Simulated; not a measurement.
Single-point calculation of ZrS

- system: ZrS (Fm-3m, 32 atoms in the cell)
- method: DFT PBE, scalar-relativistic, plane waves, PAW, no spin polarisation

The structure derives from an entry of the Crystallography Open Database. It belongs to a series of runs on one base structure; here: the perfect crystal in a cell of 32 atoms.

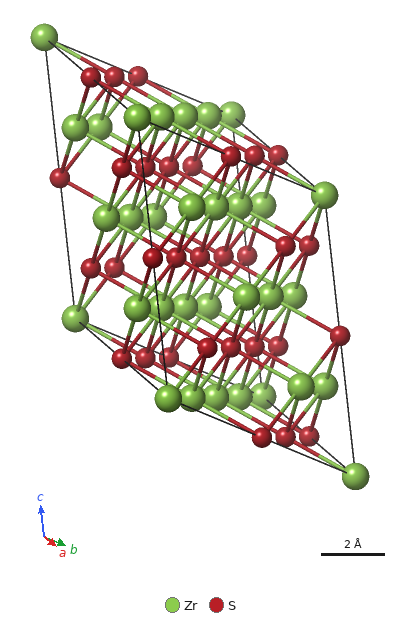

*The structure as given in the input (ball-and-stick view of the cell of the calculation, seen slightly off an axis). An atom can appear more than once, as a periodic image.*

## Input file
```yaml
crystal:
  lattice:
    - [5.2285202039, 5.2285202039, -5.2285202039]
    - [-5.2285202039, -5.2285202039, -5.2285202039]
    - [-5.2285202039, 5.2285202039, 5.2285202039]
  atoms:
    - { symbol: Zr, position: [0.25, 0.5, 0.25] }
    - { symbol: Zr, position: [0.5, 0.25, 0.25] }
    - { symbol: Zr, position: [0.75, 0.0, 0.25] }
    - { symbol: Zr, position: [0.75, 0.5, 0.75] }
    - { symbol: Zr, position: [0.0, 0.5, 0.5] }
    - { symbol: Zr, position: [0.25, 0.25, 0.5] }
    - { symbol: Zr, position: [0.5, 0.0, 0.5] }
    - { symbol: Zr, position: [0.75, 0.75, 0.5] }
    - { symbol: Zr, position: [0.0, 0.75, 0.25] }
    - { symbol: Zr, position: [0.5, 0.5, 0.0] }
    - { symbol: Zr, position: [0.75, 0.25, 0.0] }
    - { symbol: Zr, position: [0.0, 0.25, 0.75] }
    - { symbol: Zr, position: [0.25, 1.0, 0.75] }
    - { symbol: Zr, position: [0.5, 0.75, 0.75] }
    - { symbol: Zr, position: [0.0, 0.0, 0.0] }
    - { symbol: Zr, position: [0.25, 0.75, 0.0] }
    - { symbol: S, position: [0.25, 0.25, 0.0] }
    - { symbol: S, position: [0.5, 0.0, 0.0] }
    - { symbol: S, position: [0.75, 0.75, 0.0] }
    - { symbol: S, position: [0.75, 0.25, 0.5] }
    - { symbol: S, position: [0.0, 0.25, 0.25] }
    - { symbol: S, position: [0.25, 0.0, 0.25] }
    - { symbol: S, position: [0.5, 0.75, 0.25] }
    - { symbol: S, position: [0.75, 0.5, 0.25] }
    - { symbol: S, position: [0.0, 0.5, 0.0] }
    - { symbol: S, position: [0.5, 0.25, 0.75] }
    - { symbol: S, position: [0.75, 0.0, 0.75] }
    - { symbol: S, position: [0.0, 0.0, 0.5] }
    - { symbol: S, position: [0.25, 0.75, 0.5] }
    - { symbol: S, position: [0.5, 0.5, 0.5] }
    - { symbol: S, position: [0.0, 0.75, 0.75] }
    - { symbol: S, position: [0.25, 0.5, 0.75] }
basis:
  ecutwfc: 420
  xc_grid: 2
kpoints:
  mp_grid: { grid: [4, 4, 4], shift: [0.5, 0.5, 0.5] }
hamiltonian:
  xc: pbe
scf:
  occupations: { method: gaussian, width: 0.1 }
output:
  forces: true
  stress: true
  eigenvalues: true
```

Machine: 4 threads of Arm Neoverse V1, 24 GiB of memory available, shared host.

Launch command:
```bash
dft run input.yaml --threads 4 --pin off --max-ram 10240MiB --backend cpu --events-out ev --progress --plain --runs-dir out
```

## What the program printed
```
Engine: dft, aarch64-unknown-linux-gnu
Pseudopotentials: kind: paw
Pseudopotential: Zr, paw, valence charge 12, recommended cutoff 420 eV (normal), Zr.paw
Pseudopotential: S, paw, valence charge 6, recommended cutoff 420 eV (normal), S.paw
Functional definition: PBE
  parameter kappa = 0.804
  parameter beta = 0.06672455060314922
  exchange = pbe_x(kappa = kappa, mu = beta*pi^2/3)
  correlation = pbe_c(beta = beta)
Crystal: 32 atoms, lattice volume = 571.737 Å³
Basis set: ecut = 420 eV, 11057 PW (Γ), exchange–correlation on 128×128×128 points (8 copies of the dense FFT grid, shifted against one another)
Bands: 176, of which v1, the nominal top of the filled ones, is band 144 counted from 1 (143 counted from 0)
Symmetry: 768 space group operations
Space group: Fm-3m (ITA 225), of the structure as read, at distance tolerance 8.3e-5 Å
k-points: 6 of 64
Non-local potential: Zr, projectors of the file, l = 0: 3, l = 1: 2, l = 2: 2, l = 3: 2
Non-local potential: S, projectors of the file, l = 0: 2, l = 1: 2, l = 2: 2
PAW form: soft (Blöchl's): semilocal exchange-correlation on the pseudo side does not see the compensation charge
PAW one-centre angular grid: Zr, 590 points (default); XC on 64 Gauss nodes
PAW one-centre angular grid: S, 110 points (default); XC on 64 Gauss nodes
Initial density: superposition of atomic densities (neutral atoms: chi_scale 0, normalization atom), corrected by the library's trained network
Initial wavefunctions: pseudopotential atomic-orbital guess
Functional: x = pbe(κ = 0.804, μ = 0.2195149727645171), c = pbe(β = 0.06672455060314922)
SCF iter   1: F=—  HF=-81418.966596 eV  |F-HF|=—  |Δ(HF+E_count)|=         —  Δρ=1.51e-3  dr2=9.26e-3  ethr=1.77e-3  ⟨swp⟩=6.7  Hψ=4170  notcnv=0
preconditioner: auto → Kerker (q_TF=auto, 2.434 Å⁻¹)  [metal: Δε(μ)=0.094 eV  Ē_g=7.862 eV  σ=0.100 eV  W_gap=0.44  n_scr=140 (ndim 8)  ℏωp=19.6 eV  f_vac=0.000  D(μ)=24.80/eV (n_scr^D=200)]
SCF iter   2: F=—  HF=-81418.942250 eV  |F-HF|=—  |Δ(HF+E_count)|=   2.43e-2  Δρ=8.28e-4  dr2=3.01e-3  ethr=3.21e-6  ⟨swp⟩=2.3  Hψ=2090  notcnv=0
SCF iter   3: F=—  HF=-81418.944317 eV  |F-HF|=—  |Δ(HF+E_count)|=   2.07e-3  Δρ=1.38e-4  dr2=1.21e-4  ethr=1.05e-6  ⟨swp⟩=3.0  Hψ=2102  notcnv=0
SCF iter   4: F=—  HF=-81418.944260 eV  |F-HF|=—  |Δ(HF+E_count)|=   5.75e-5  Δρ=3.43e-5  dr2=5.69e-6  ethr=4.20e-8  ⟨swp⟩=2.0  Hψ=1429  notcnv=0
SCF iter   5: F=—  HF=-81418.942796 eV  |F-HF|=—  |Δ(HF+E_count)|=   1.46e-3  Δρ=1.25e-5  dr2=4.99e-7  ethr=1.98e-9  ⟨swp⟩=2.0  Hψ=1281  notcnv=0
SCF iter   6: F=-81418.942797 eV  HF=-81418.942797 eV  |F-HF|=1.19e-8  |Δ(HF+E_count)|=   4.46e-7  Δρ=2.86e-6  dr2=3.69e-8  ethr=3.47e-11  ⟨swp⟩=9.7  Hψ=4085  notcnv=0
SCF 1 converged in 6 iterations: F = -81418.942797 eV  dr2 = 3.69e-8
  greatest PAW one-centre occupation: 0.996 electrons in one spin orbital (limit 2), on the Zr atom at site 15 (counted from 0), in its partial waves of l = 0
```

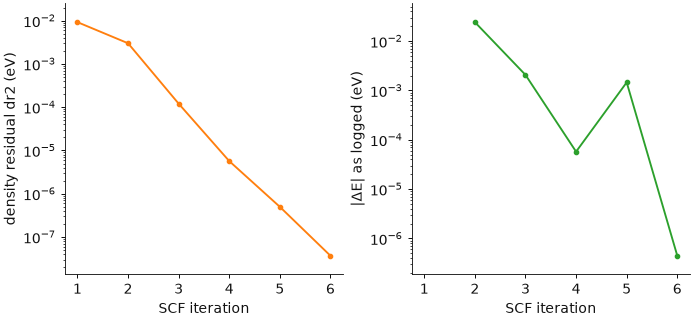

*Convergence of the self-consistent field: density residual dr2 and size of the energy change against the SCF iteration.*

The residual falls at every step.

```
SCF converged after 6 iterations
Free energy (F): -81418.942797 eV
Harris-Foulkes:  -81418.942797 eV  (|F-HF|=1.19e-8)
Internal energy: -81418.819228 eV  (E = F + TS)
E sigma→0 (E₀):  -81418.881012 eV
Entropy (-TS):   -0.123569 eV (-3.862 meV/atom)
Fermi energy:    14.859504 eV
--- Per-component energies (eV) ---
  E_band       = -1104.785741
  E_kinetic    = 7120.334605
  E_local      = -11071.042160  (includes V_loc(G=0)·N_el)
  E_nonlocal   = 1724.082534
  E_hartree    = 3496.869251
  E_xc         = -4178.056890
  E_vxc        = -4507.297227  (∫ρ·V_xc dr)
  E_paw        = -56870.797008  (= ΣΔE_a)
  E_vpaw       = -1364.608322  (= ΣTr[D̂ρ^β])
  E_aug_tail   = 0.000434  (compensation charges beyond the density's cutoff)
  E_ewald      = -21640.209994
  E_smearing   = -0.123569  (= −TS)
  E_closure    = 0.000000  (closes the sum)
  Σ components = -81418.942797   (vs F -81418.942797, Δ=0.00e0)
--- Forces (eV/Å), atoms counted from 1 ---
  atom   1  Zr     0.00000000     0.00000000    -0.00000000
  atom   2  Zr     0.00000000     0.00000000    -0.00000000
  atom   3  Zr    -0.00000000     0.00000000    -0.00000000
  atom   4  Zr    -0.00000000     0.00000000     0.00000000
  atom   5  Zr    -0.00000000    -0.00000000    -0.00000000
  atom   6  Zr     0.00000000     0.00000000    -0.00000000
  atom   7  Zr    -0.00000000    -0.00000000     0.00000000
  atom   8  Zr    -0.00000000    -0.00000000     0.00000000
  atom   9  Zr    -0.00000000    -0.00000000     0.00000000
  atom  10  Zr     0.00000000     0.00000000     0.00000000
  atom  11  Zr    -0.00000000     0.00000000    -0.00000000
  atom  12  Zr    -0.00000000    -0.00000000     0.00000000
  atom  13  Zr    -0.00000000    -0.00000000    -0.00000000
  atom  14  Zr     0.00000000     0.00000000     0.00000000
  atom  15  Zr    -0.00000000     0.00000000     0.00000000
  atom  16  Zr     0.00000000     0.00000000     0.00000000
  atom  17  S     -0.00000000    -0.00000000    -0.00000000
  atom  18  S      0.00000000    -0.00000000     0.00000000
  atom  19  S      0.00000000     0.00000000     0.00000000
  atom  20  S     -0.00000000     0.00000000     0.00000000
  atom  21  S      0.00000000    -0.00000000     0.00000000
  atom  22  S      0.00000000     0.00000000    -0.00000000
  atom  23  S      0.00000000     0.00000000     0.00000000
  atom  24  S      0.00000000    -0.00000000    -0.00000000
  atom  25  S      0.00000000    -0.00000000    -0.00000000
  atom  26  S      0.00000000    -0.00000000    -0.00000000
  atom  27  S      0.00000000    -0.00000000     0.00000000
  atom  28  S     -0.00000000     0.00000000     0.00000000
  atom  29  S      0.00000000     0.00000000    -0.00000000
  atom  30  S      0.00000000     0.00000000     0.00000000
  atom  31  S      0.00000000     0.00000000    -0.00000000
  atom  32  S     -0.00000000     0.00000000     0.00000000
  max |Σ_I F_I| component: 1.07e-25 eV/Å
--- Stress (GPa, compression-positive) ---
       -0.023781       0.000000      -0.000000
        0.000000      -0.023781       0.000000
       -0.000000      -0.000000      -0.023781
  P = ⅓ Tr σ = -0.0238 GPa (-0.238 kbar)
--- Band table (eV; the first three rows and the last of 6) ---
  k-point 0: bands = ["-35.1559", "-35.1403", "-35.1403", "-35.1403", "-35.1313", "-35.1313", "-35.1313", "-35.1313", "-35.1313", "-35.1313", "-35.1275", "-35.1275", "-35.1275", "-35.1251", "-35.1251", "-35.1251", "-13.4046", "-13.4046", "-13.4046", "-13.3996", "-13.3996", "-13.3996", "-13.3996", "-13.3996", "-13.3996", "-13.3941", "-13.3941", "-13.3941", "-13.3566", "-13.3566", "-13.3566", "-13.2780", "-13.2780", "-13.2780", "-13.2577", "-13.2577", "-13.2577", "-13.2361", "-13.2361", "-13.2361",
      "-13.2361", "-13.2361", "-13.2361", "-13.2289", "-13.2289", "-13.2289", "-13.1886", "-13.1886", "-13.1886", "-13.1837", "-13.1837", "-13.1837", "-13.1836", "-13.1789", "-13.1789", "-13.1789", "-13.1789", "-13.1789", "-13.1789", "-13.1439", "-13.1439", "-13.1439", "-13.1330", "-13.1330", "-0.9122", "-0.1583", "-0.1583", "-0.1583", "-0.1337", "-0.1337", "-0.1337", "0.1210", "0.1210", "0.1210", "0.1210", "0.1210", "0.1210", "0.2256", "0.2256", "0.2256",
      "7.5709", "7.5709", "7.5709", "7.5931", "7.5931", "7.5931", "7.5931", "7.5931", "7.5931", "7.9463", "7.9463", "7.9463", "8.3924", "8.3924", "8.3924", "8.8369", "8.8369", "8.8369", "8.9859", "8.9859", "8.9859", "8.9859", "8.9859", "8.9859", "9.0441", "9.0441", "9.0441", "9.1738", "9.1738", "9.1738", "9.2704", "9.2704", "9.2704", "9.2704", "9.2704", "9.2704", "9.5651", "9.5651", "9.5651", "9.5793",
      "9.5793", "9.5793", "10.0166", "10.0166", "10.0166", "10.2275", "10.5916", "10.5916", "12.1330", "12.1330", "12.1330", "13.7658", "13.7658", "13.7991", "14.1215", "14.1215", "14.1215", "14.1215", "14.1215", "14.1215", "14.5952", "14.5952", "14.5952", "14.6323", "14.6323", "14.6323", "14.8914", "14.8914", "14.8914", "15.0789", "15.0789", "15.7977", "15.7977", "15.7977", "15.8602", "15.8602", "15.8602", "16.0378", "16.0378", "16.0378",
      "16.1069", "16.1069", "16.1069", "16.1325", "16.1325", "16.1325", "16.1325", "16.1325", "16.1325", "16.4362", "16.4362", "16.4362", "16.5251", "16.5251", "16.5251", "16.5251"]
  k-point 1: bands = ["-35.1490", "-35.1490", "-35.1420", "-35.1420", "-35.1322", "-35.1322", "-35.1282", "-35.1282", "-35.1282", "-35.1282", "-35.1281", "-35.1281", "-35.1281", "-35.1281", "-35.1254", "-35.1254", "-13.4211", "-13.4211", "-13.4211", "-13.4211", "-13.4091", "-13.4091", "-13.3885", "-13.3885", "-13.3885", "-13.3885", "-13.3844", "-13.3844", "-13.3585", "-13.3585", "-13.2929", "-13.2929", "-13.2689", "-13.2689", "-13.2483", "-13.2483", "-13.2483", "-13.2483", "-13.2448", "-13.2448",
      "-13.2448", "-13.2448", "-13.2113", "-13.2113", "-13.2113", "-13.2113", "-13.2091", "-13.2091", "-13.2042", "-13.2042", "-13.1923", "-13.1923", "-13.1923", "-13.1923", "-13.1875", "-13.1875", "-13.1571", "-13.1571", "-13.1532", "-13.1532", "-13.1494", "-13.1494", "-13.1356", "-13.1356", "-0.5640", "-0.5640", "-0.1842", "-0.1842", "-0.0201", "-0.0201", "-0.0201", "-0.0201", "0.0502", "0.0502", "0.0917", "0.0917", "0.2076", "0.2076", "0.2076", "0.2076",
      "7.5668", "7.5668", "7.5668", "7.5668", "7.5912", "7.5912", "8.0044", "8.0044", "8.0044", "8.0044", "8.0367", "8.0367", "8.1883", "8.1883", "8.7928", "8.7928", "8.8105", "8.8105", "8.8105", "8.8105", "8.9925", "8.9925", "8.9943", "8.9943", "9.1612", "9.1612", "9.1612", "9.1612", "9.1871", "9.1871", "9.1871", "9.1871", "9.3124", "9.3124", "9.4173", "9.4173", "9.4638", "9.4638", "9.5228", "9.5228",
      "9.6246", "9.6246", "9.6246", "9.6246", "9.7683", "9.7683", "10.1021", "10.1021", "12.9917", "12.9917", "12.9917", "12.9917", "13.3696", "13.3696", "13.6568", "13.6568", "14.0726", "14.0726", "14.0908", "14.0908", "14.1770", "14.1770", "14.2888", "14.2888", "14.2888", "14.2888", "14.6724", "14.6724", "15.1468", "15.1468", "15.1893", "15.1893", "15.7610", "15.7610", "16.1696", "16.1696", "16.1696", "16.1696", "16.2395", "16.2395",
      "16.2395", "16.2395", "16.3379", "16.3379", "16.6418", "16.6418", "16.6834", "16.6834", "16.7334", "16.7334", "16.7459", "16.7459", "16.7459", "16.7459", "16.8094", "16.8094"]
  k-point 2: bands = ["-35.1585", "-35.1361", "-35.1361", "-35.1361", "-35.1361", "-35.1326", "-35.1326", "-35.1326", "-35.1326", "-35.1291", "-35.1291", "-35.1291", "-35.1291", "-35.1252", "-35.1238", "-35.1238", "-13.4064", "-13.4064", "-13.4064", "-13.4064", "-13.4037", "-13.4037", "-13.4022", "-13.3848", "-13.3848", "-13.3848", "-13.3848", "-13.3650", "-13.3650", "-13.3650", "-13.3650", "-13.2824", "-13.2824", "-13.2824", "-13.2824", "-13.2471", "-13.2471", "-13.2431", "-13.2431", "-13.2363",
      "-13.2363", "-13.2337", "-13.2337", "-13.2337", "-13.2337", "-13.2284", "-13.2284", "-13.2284", "-13.2284", "-13.1773", "-13.1773", "-13.1773", "-13.1773", "-13.1602", "-13.1602", "-13.1602", "-13.1602", "-13.1554", "-13.1554", "-13.1554", "-13.1554", "-13.1422", "-13.1327", "-13.1327", "-1.0437", "-0.2458", "-0.2147", "-0.2147", "-0.0108", "-0.0108", "-0.0108", "-0.0108", "0.1804", "0.1804", "0.1804", "0.1804", "0.1835", "0.1835", "0.1835", "0.1835",
      "7.4243", "7.4243", "7.4243", "7.4243", "7.5832", "7.5832", "7.5832", "7.5832", "7.7380", "7.7380", "7.7380", "7.7380", "8.3908", "8.5343", "8.5343", "8.9286", "8.9286", "8.9286", "8.9286", "8.9773", "8.9773", "8.9773", "8.9773", "9.0289", "9.0289", "9.0289", "9.0289", "9.0892", "9.0892", "9.0892", "9.0892", "9.1352", "9.1352", "9.1352", "9.1352", "9.4641", "9.4641", "9.4641", "9.4641", "9.9804",
      "9.9804", "10.0070", "10.0070", "10.3093", "10.3093", "10.6549", "11.1129", "11.1129", "11.3953", "11.8151", "11.8151", "13.3264", "13.7217", "13.7217", "14.1630", "14.3183", "14.3183", "14.3183", "14.3183", "14.6612", "15.1144", "15.1144", "15.1144", "15.1144", "15.2684", "15.2855", "15.2855", "15.2855", "15.2855", "15.3167", "15.3167", "15.3167", "15.3167", "15.5959", "15.5959", "15.6343", "15.6343", "15.6343", "15.6343", "15.7138",
      "15.7138", "15.7138", "15.7138", "15.7261", "15.7261", "15.7261", "15.7261", "16.2889", "16.2889", "16.2889", "16.2889", "16.3349", "16.3349", "16.3349", "16.3349", "16.4504"]
  k-point 5: bands = ["-35.1487", "-35.1410", "-35.1410", "-35.1410", "-35.1410", "-35.1349", "-35.1324", "-35.1324", "-35.1324", "-35.1324", "-35.1243", "-35.1243", "-35.1243", "-35.1243", "-35.1237", "-35.1237", "-13.4780", "-13.4780", "-13.4780", "-13.4780", "-13.3582", "-13.3582", "-13.3439", "-13.3439", "-13.3439", "-13.3439", "-13.3400", "-13.3205", "-13.3205", "-13.3205", "-13.3205", "-13.3044", "-13.3044", "-13.3044", "-13.3044", "-13.2933", "-13.2933", "-13.2554", "-13.2554", "-13.2377",
      "-13.2377", "-13.2377", "-13.2377", "-13.2328", "-13.2060", "-13.2060", "-13.1900", "-13.1900", "-13.1900", "-13.1900", "-13.1759", "-13.1759", "-13.1759", "-13.1759", "-13.1697", "-13.1697", "-13.1697", "-13.1697", "-13.1631", "-13.1631", "-13.1600", "-13.1600", "-13.1600", "-13.1600", "-0.6247", "-0.3487", "-0.3487", "-0.3487", "-0.3487", "-0.2713", "0.0050", "0.0050", "0.0822", "0.0822", "0.0822", "0.0822", "0.4182", "0.4182", "0.4182", "0.4182",
      "6.8549", "6.8549", "6.8549", "6.8549", "7.9940", "8.1293", "8.1293", "8.1293", "8.1293", "8.3248", "8.3248", "8.3248", "8.3248", "8.6831", "8.6831", "8.7323", "8.8117", "8.8117", "8.8117", "8.8117", "8.8422", "8.8422", "8.8422", "8.8422", "8.8470", "8.8470", "8.8732", "8.8732", "8.8732", "8.8732", "9.0044", "9.0044", "9.0044", "9.0044", "9.1283", "9.1283", "10.0970", "10.0970", "10.0970", "10.0970",
      "10.2005", "10.2005", "10.2005", "10.2005", "10.3294", "10.3294", "10.5838", "10.5838", "11.8488", "12.5653", "12.5653", "12.5653", "12.5653", "12.6229", "13.7504", "13.7504", "14.4530", "14.8723", "14.8723", "14.8723", "14.8723", "14.8784", "14.8784", "14.8784", "14.8784", "14.9072", "14.9187", "14.9187", "14.9187", "14.9187", "15.2420", "15.2420", "15.8295", "15.8295", "15.8295", "15.8295", "15.8624", "15.8624", "15.9849", "16.0275",
      "16.0275", "16.0275", "16.0275", "16.0981", "16.0981", "16.0981", "16.0981", "16.1078", "16.1078", "16.1078", "16.1078", "16.4501", "16.4501", "16.4626", "16.4626", "16.4626"]
```

## Results in brief

| quantity | value |
| --- | --- |
| outcome | converged |
| space group (tolerance 0.01 Å) | Fm-3m (225) |
| electrons treated | 288 |
| free energy | −81418.9428 eV |
| Fermi energy | 14.860 eV |
| gap on the k-point mesh | none (metallic) |
| pressure | −0.02 GPa |
| largest force (length of the vector) | under 0.001 eV/Å |
| wall time | 10 s (CPU time 40 s) |
| peak memory | 2.3 GiB |
